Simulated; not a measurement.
# ScHg₃ in the zone of its parent lattice

ScHg₃ (space group P6₃/mmc, No. 194), with a = 6.369 Å and c = 4.762 Å. The primitive cell is four times as large as that of a simpler lattice with two atoms a cell, if the elements that take turns on its sites are counted as one. Left: every level that holds over 1.5 % of a small-cell state at that k, drawn alike. Right: the same levels with an area in proportion to that share. Calculated with the LDA functional (a plane-wave cutoff of 420 eV and 6 × 6 × 8 k-points). Zero is the Fermi level. Labels are those of the small cell's zone, taken as ideal.

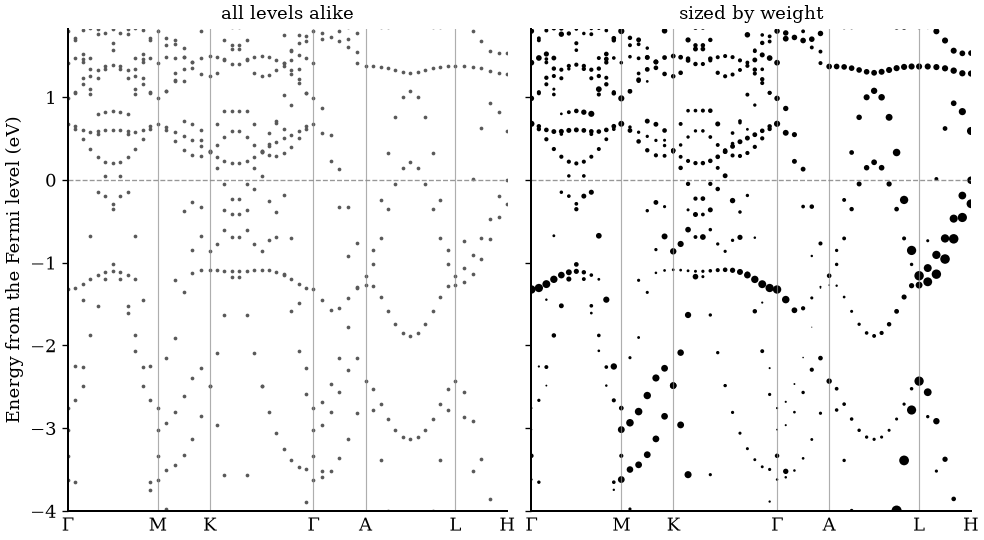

Between −4.0 eV and the Fermi level, 33 % of the weight lies in levels that hold at least 0.8 of a state (levels at one energy counted together), and 42 % in levels under half. Parts of the simple lattice's bands survive, others are split by the order. Deeper bands aren't counted, and may be mixed less or more.

Spin–orbit coupling is left out; it splits the Hg 5d level in two, over 1 eV apart.

Cost of the run (SCF, states at listed k-points, bands and DOS, LDA, ScHg3, 8 atoms, k-mesh 6×6×8, cutoff 420 eV, dense mesh 12×12×10): 37 s of wall time on 4 threads of Arm Neoverse V1, shared host.
